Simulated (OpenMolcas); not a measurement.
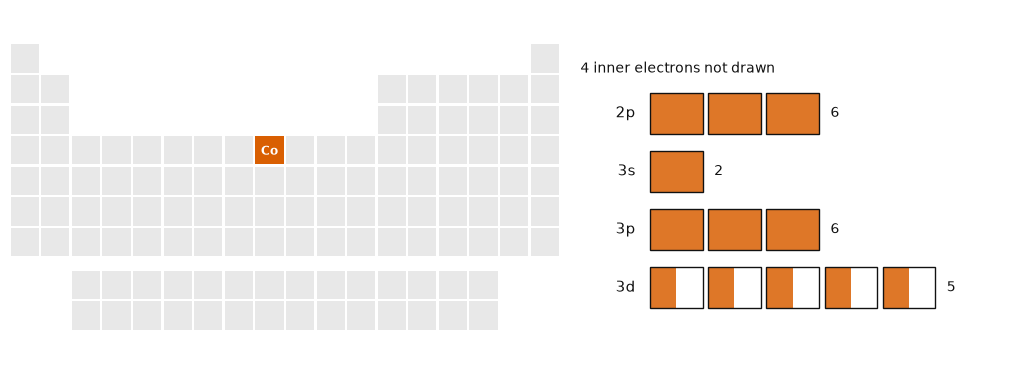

Figure 1. Left, the place of cobalt in the periodic table; right, the outer shells of the leading configuration of the lowest level: a box for each of the 2l + 1 orbitals, shaded by the share of the shell that is filled, with the electron count at the right.

Multiconfigurational calculation: Co⁴⁺ (part 1 of 2)

- system: Co⁴⁺, among 6 point charges of −1.5 e at 1.64 Å, tetragonal octahedron (D4h), axial distortion 1.04, whose field is part of the energies.
- method: state-averaged CASSCF, active space 5 electrons in the shell 3d, basis ANO-RCC-VDZP, DKH2 scalar Hamiltonian, spin-orbit coupling by RASSI with atomic mean-field integrals (OpenMolcas)

Input file:
```
&GATEWAY
Coord
1

Co 0.0 0.0 0.0
Basis=ANO-RCC-VDZP
Group=XYZ
NoMove
AngMom=0.0 0.0 0.0
AMFI
XField
3 Angstrom 0
1.640000 0.000000 0.000000 -1.500000
0.000000 1.640000 0.000000 -1.500000
0.000000 0.000000 1.705600 -1.500000
&SEWARD
&RASSCF
FileOrb=start.orb
Symmetry=1
Spin=6
nActEl=5 0 0
Inactive=3 6
Ras2=5 0
CIRoot=1 1 1
SDav=1
CIMx=300
Iter=120 100
PrWF=0.3
OrbListing=Nothing
MaxOrb=0
>>> COPY $Project.JobIph JOB001
&RASSCF
FileOrb=start.orb
Symmetry=1
Spin=4
nActEl=5 0 0
Inactive=3 6
Ras2=5 0
CIRoot=24 24 1
SDav=24
CIMx=300
Iter=120 100
PrWF=0.3
OrbListing=Nothing
MaxOrb=0
>>> COPY $Project.JobIph JOB002
&RASSCF
FileOrb=start.orb
Symmetry=1
Spin=2
nActEl=5 0 0
Inactive=3 6
Ras2=5 0
CIRoot=75 75 1
SDav=75
CIMx=300
Iter=120 100
PrWF=0.3
OrbListing=Nothing
MaxOrb=0
>>> COPY $Project.JobIph JOB003
&RASSI
NrOfJobIphs=3 1 24 75
1
1 2 3 4 5 6 7 8 9 10 11 12 13 14 15 16 17 18 19 20 21 22 23 24
1 2 3 4 5 6 7 8 9 10 11 12 13 14 15 16 17 18 19 20 21 22 23 24 25 26 27
28 29 30 31 32 33 34 35 36 37 38 39 40 41 42 43 44 45 46 47 48 49 50 51
52 53 54 55 56 57 58 59 60 61 62 63 64 65 66 67 68 69 70 71 72 73 74 75
IphNames
JOB001
JOB002
JOB003
EJob
SpinOrbit
DIPRint=1.0
SOCoupling=1000.0
Subsets=2
Property=9
'ANGMOM' 1 'ANGMOM' 2 'ANGMOM' 3 'MLTPL  1' 1 'MLTPL  1' 2 'MLTPL  1' 3
'AMFI' 1 'AMFI' 2 'AMFI' 3
SOProperty=3
'ANGMOM' 1 'ANGMOM' 2 'ANGMOM' 3
```

The file start.orb holds starting orbitals from an earlier step. A driver script formed the levels outside the program, from RASSI's spin-orbit matrix and the active-space energies, averaged over the components of each term or state.

Hardware: 1 thread of Arm Neoverse V1, 24 GiB of memory available, shared host.

Command:
```bash
OMP_NUM_THREADS=1 MOLCAS_MEM=1689 MOLCAS_PROJECT=a pymolcas a.inp > a.log  # once for each step of the input, in one work folder
```

Log (extracts):
```
--- SEWARD ---
Basis set label: CO.ANO-RCC...5S4P2D1F.

      Electronic valence basis set:
      ------------------
      Associated Effective Charge  27.000000 au
      Associated Actual Charge     27.000000 au
      Nuclear Model: Point charge

      Shell  nPrim  nBasis  Cartesian Spherical Contaminant
         s      21       5        X
         p      15       4        X
         d      10       2                 X
         f       6       1                 X
                  Relativistic Douglas-Kroll-Hess integrals:
                    - DKH order of Hamiltonian: 2
                    - DKH order of Properties : 0
                  Atomic mean-field integrals
--- RASSCF ---
Wave function specifications:
      -----------------------------

      Number of closed shell electrons          18
      Number of electrons in active shells       5
      Max number of holes in RAS1 space          0
      Max nr of electrons in RAS3 space          0
      Number of inactive orbitals                9
      Number of active orbitals                  5
      Number of secondary orbitals              20
      Spin quantum number                      2.5
      State symmetry                             1
Orbital specifications:
      -----------------------

      Symmetry species                           1   2
                                                ag  au
      Frozen orbitals                            0   0
      Inactive orbitals                          3   6
      Active orbitals                            5   0
      RAS1 orbitals                              0   0
      RAS2 orbitals                              5   0
      RAS3 orbitals                              0   0
      Secondary orbitals                         7  13
      Deleted orbitals                           0   0
      Number of basis functions                 15  19
      Number of CSFs                             1
      Number of root(s) required                 1
      Iter CI   SX   CI       RASSCF       Energy    max ROT     max BLB   max BLB  Level Ln srch  Step   QN
          iter iter root      energy       change     param      element    value   shift minimum  type update
 Nr of preliminary CI iterations:   1
      Total energies have been shifted. Add                -1000.00 au
        1   1    6    1  -398.75680409    0.00E+00  -2.31E-01*   5  11 2 -7.22E-01*  0.00   0.00    SX    NO
        2   1    7    1  -399.47522291   -7.18E-01*  2.70E-02    6  12 2  3.26E-01*  0.28   0.00    SX    NO
        3   1    6    1  -399.50290674   -2.77E-02* -1.93E-02    8  15 1  3.82E-02*  0.17   0.00    SX    NO
        4   1    6    1  -399.50532689   -2.42E-03*  6.60E-03    6  12 2  3.00E-02*  0.22   0.00    SX    NO
        5   1    6    1  -399.50573062   -4.04E-04*  2.08E-03    5  11 2 -1.03E-02*  0.20   0.71    QN   YES
        6   1    5    1  -399.50581097   -8.04E-05*  9.59E-05    6  12 2  1.42E-04*  0.20   1.01    QN   YES
        7   1    4    1  -399.50581100   -2.84E-08*  5.42E-05    6  12 2  3.40E-05   0.20   1.00    QN   YES
        8   1    4    1  -399.50581100   -1.58E-09   1.59E-05    6  10 1  1.16E-05   0.20   0.72    QN   YES
      Convergence after  8 iterations
        9   1    4    1  -399.50581100   -3.08E-10   1.59E-05    6   9 2 -1.65E-07   0.20   0.72    QN   YES
      Natural orbitals and occupation numbers for root  1
      sym 1:   1.000000   1.000000   1.000000   1.000000   1.000000
::    RASSCF root number  1 Total energy:  -1399.50581100
--- RASSCF ---
Wave function specifications:
      -----------------------------

      Number of closed shell electrons          18
      Number of electrons in active shells       5
      Max number of holes in RAS1 space          0
      Max nr of electrons in RAS3 space          0
      Number of inactive orbitals                9
      Number of active orbitals                  5
      Number of secondary orbitals              20
      Spin quantum number                      1.5
      State symmetry                             1
Orbital specifications:
      -----------------------

      Symmetry species                           1   2
                                                ag  au
      Frozen orbitals                            0   0
      Inactive orbitals                          3   6
      Active orbitals                            5   0
      RAS1 orbitals                              0   0
      RAS2 orbitals                              5   0
      RAS3 orbitals                              0   0
      Secondary orbitals                         7  13
      Deleted orbitals                           0   0
      Number of basis functions                 15  19
      Number of CSFs                            24
      Number of root(s) required                24
      Iter CI   SX   CI       RASSCF       Energy    max ROT     max BLB   max BLB  Level Ln srch  Step   QN
          iter iter root      energy       change     param      element    value   shift minimum  type update
 Nr of preliminary CI iterations:   1
      Total energies have been shifted. Add                -1000.00 au
        1   1    5    0  -399.26061506    0.00E+00   1.33E-02    4  11 1 -2.53E-02*  0.20   0.00    SX    NO
        2   1    6    0  -399.26186276   -1.25E-03*  3.09E-03    6  10 2 -1.93E-02*  0.17   0.00    SX    NO
        3   1    6    0  -399.26198745   -1.25E-04*  1.74E-03    6  10 2  5.24E-03*  0.18   0.00    SX    NO
        4   1    5    0  -399.26200814   -2.07E-05* -6.76E-04    5  11 2 -2.70E-03*  0.18   0.00    SX    NO
        5   1    5    0  -399.26201183   -3.69E-06* -2.10E-04    6  10 2  1.08E-03*  0.18   0.70    QN   YES
        6   1    3    0  -399.26201266   -8.27E-07*  2.90E-06    6  10 2 -6.43E-06   0.18   1.00    QN   YES
        7   1    3    0  -399.26201266   -5.32E-11   1.27E-06    4  12 2 -1.41E-06   0.18   1.11    QN   YES
      Convergence after  7 iterations
        8   1    3    0  -399.26201266   -6.82E-13   1.27E-06    6  10 1 -2.59E-07   0.18   1.11    QN   YES
      Natural orbitals and occupation numbers for root  1
      sym 1:   1.711412   1.000000   1.000000   1.000000   0.288588
      Natural orbitals and occupation numbers for root  2
      sym 1:   0.974306   1.667299   0.331076   1.005721   1.021598
      Natural orbitals and occupation numbers for root  3
      sym 1:   0.974306   1.005721   0.331076   1.667299   1.021598
::    RASSCF root number  1 Total energy:  -1399.32088454
::    RASSCF root number  2 Total energy:  -1399.32042838
::    RASSCF root number  3 Total energy:  -1399.32042838
::    RASSCF root number  4 Total energy:  -1399.31513990
::    RASSCF root number  5 Total energy:  -1399.31513990
::    RASSCF root number  6 Total energy:  -1399.31431503
::    RASSCF root number  7 Total energy:  -1399.31348459
::    RASSCF root number  8 Total energy:  -1399.31333221
::    RASSCF root number  9 Total energy:  -1399.31276334
::    RASSCF root number 10 Total energy:  -1399.27765063
::    RASSCF root number 11 Total energy:  -1399.27765063
::    RASSCF root number 12 Total energy:  -1399.27559195
::    RASSCF root number 13 Total energy:  -1399.26890665
::    RASSCF root number 14 Total energy:  -1399.26890665
::    RASSCF root number 15 Total energy:  -1399.26848681
::    RASSCF root number 16 Total energy:  -1399.26673706
::    RASSCF root number 17 Total energy:  -1399.26576050
::    RASSCF root number 18 Total energy:  -1399.18475441
::    RASSCF root number 19 Total energy:  -1399.18472479
::    RASSCF root number 20 Total energy:  -1399.18472479
::    RASSCF root number 21 Total energy:  -1399.18160799
::    RASSCF root number 22 Total energy:  -1399.17979331
::    RASSCF root number 23 Total energy:  -1399.17854573
::    RASSCF root number 24 Total energy:  -1399.17854573
--- RASSCF ---
Wave function specifications:
      -----------------------------

      Number of closed shell electrons          18
      Number of electrons in active shells       5
      Max number of holes in RAS1 space          0
      Max nr of electrons in RAS3 space          0
      Number of inactive orbitals                9
      Number of active orbitals                  5
      Number of secondary orbitals              20
      Spin quantum number                      0.5
      State symmetry                             1
Orbital specifications:
      -----------------------

      Symmetry species                           1   2
                                                ag  au
      Frozen orbitals                            0   0
      Inactive orbitals                          3   6
      Active orbitals                            5   0
      RAS1 orbitals                              0   0
      RAS2 orbitals                              5   0
      RAS3 orbitals                              0   0
      Secondary orbitals                         7  13
      Deleted orbitals                           0   0
      Number of basis functions                 15  19
      Number of CSFs                            75
      Number of root(s) required                75
      Iter CI   SX   CI       RASSCF       Energy    max ROT     max BLB   max BLB  Level Ln srch  Step   QN
          iter iter root      energy       change     param      element    value   shift minimum  type update
 Nr of preliminary CI iterations:   1
      Total energies have been shifted. Add                -1000.00 au
        1   1    5    0  -399.11657855    0.00E+00   8.09E-03    6  13 1 -1.53E-02*  0.17   0.00    SX    NO
        2   1    6    0  -399.11703283   -4.54E-04* -1.99E-03    6  10 2 -1.19E-02*  0.16   0.00    SX    NO
        3   1    6    0  -399.11708082   -4.80E-05*  1.12E-03    6  10 2  3.38E-03*  0.16   0.00    SX    NO
        4   1    5    0  -399.11708916   -8.35E-06*  4.48E-04    5  11 2 -1.76E-03*  0.16   0.00    SX    NO
        5   1    5    0  -399.11709073   -1.56E-06* -1.41E-04    6  10 2  7.25E-04*  0.16   0.70    QN   YES
        6   1    3    0  -399.11709109   -3.70E-07*  8.99E-07    6  10 2 -4.01E-06   0.16   1.00    QN   YES
        7   1    2    0  -399.11709110   -1.64E-11   1.59E-07    4  12 2 -7.86E-07   0.16   1.23    QN   YES
      Convergence after  7 iterations
        8   1    2    0  -399.11709110   -2.05E-12   1.59E-07    4  12 2  2.57E-08   0.16   1.23    QN   YES
      Natural orbitals and occupation numbers for root  1
      sym 1:   1.080688   1.503461   0.412490   1.503461   0.499901
      Natural orbitals and occupation numbers for root  2
      sym 1:   1.501282   1.045829   0.529678   1.509825   0.413385
      Natural orbitals and occupation numbers for root  3
      sym 1:   1.501282   1.509825   0.529678   1.045829   0.413385
::    RASSCF root number  1 Total energy:  -1399.24141135
::    RASSCF root number  2 Total energy:  -1399.24061855
::    RASSCF root number  3 Total energy:  -1399.24061855
::    RASSCF root number  4 Total energy:  -1399.23735982
::    RASSCF root number  5 Total energy:  -1399.23619626
::    RASSCF root number  6 Total energy:  -1399.23574771
::    RASSCF root number  7 Total energy:  -1399.23574771
::    RASSCF root number  8 Total energy:  -1399.23498899
::    RASSCF root number  9 Total energy:  -1399.23466173
::    RASSCF root number 10 Total energy:  -1399.23466173
::    RASSCF root number 11 Total energy:  -1399.23339809
::    RASSCF root number 12 Total energy:  -1399.23335807
::    RASSCF root number 13 Total energy:  -1399.23121959
::    RASSCF root number 14 Total energy:  -1399.20813261
::    RASSCF root number 15 Total energy:  -1399.20663991
::    RASSCF root number 16 Total energy:  -1399.20663991
::    RASSCF root number 17 Total energy:  -1399.19932444
::    RASSCF root number 18 Total energy:  -1399.19882757
::    RASSCF root number 19 Total energy:  -1399.19051887
::    RASSCF root number 20 Total energy:  -1399.19051887
::    RASSCF root number 21 Total energy:  -1399.18969696
::    RASSCF root number 22 Total energy:  -1399.18496929
::    RASSCF root number 23 Total energy:  -1399.18386209
::    RASSCF root number 24 Total energy:  -1399.18386209
::    RASSCF root number 25 Total energy:  -1399.18066017
::    RASSCF root number 26 Total energy:  -1399.17220435
::    RASSCF root number 27 Total energy:  -1399.17220435
::    RASSCF root number 28 Total energy:  -1399.17106128
::    RASSCF root number 29 Total energy:  -1399.17051444
::    RASSCF root number 30 Total energy:  -1399.16698653
```

(Continued in part 2.) Outcome of the run: converged.

Run time: the OpenMolcas run behind this took 28 s of wall time on one thread of Arm Neoverse V1. The machine was shared with other jobs, which can slow a run.
